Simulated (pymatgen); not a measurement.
# Powder pattern of CeSi

CeSi is orthorhombic, space group Pnma (No. 62). This is a computed pattern, not a measured one: kinematic neutron intensities for neutrons of 1 Å from 1° to 35°, with B factors of 0.8 to 1.0 Å², nuclear scattering alone. Lines under 2 % of the strongest are left out.

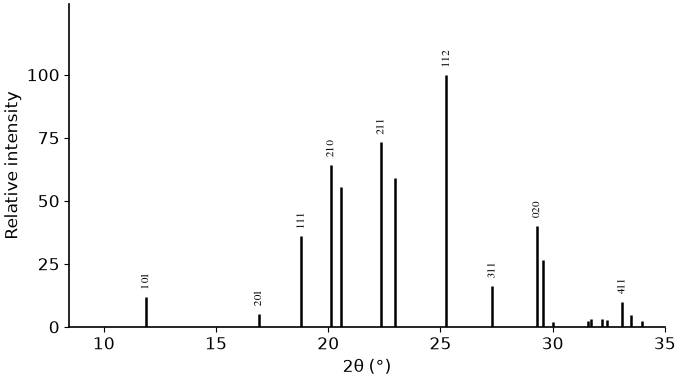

## Questions

1. What d belongs to the highest line, at 2θ = 25.27°?
2. Where would the line at 22.35° stand with neutrons of 1.8 Å?
3. How many lines reach a fifth of the strongest?

## Answers

1. d = λ / (2 sin θ) = 1.0000 / (2 × sin 12.635°) = 2.286 Å; the planes are (112).
2. The spacing stays at 2.580 Å, so sin θ = 1.8 / (2 × 2.580) = 0.3488 and 2θ = 40.8°.
3. Eight: at 18.8°, 20.1°, 20.6°, 22.3°, 23.0°, 25.3°, 29.3° and 29.6°.

Measured cost: 1.5 s on 1 thread of Arm Neoverse V1, shared host (pymatgen, neutron powder pattern, CeSi).
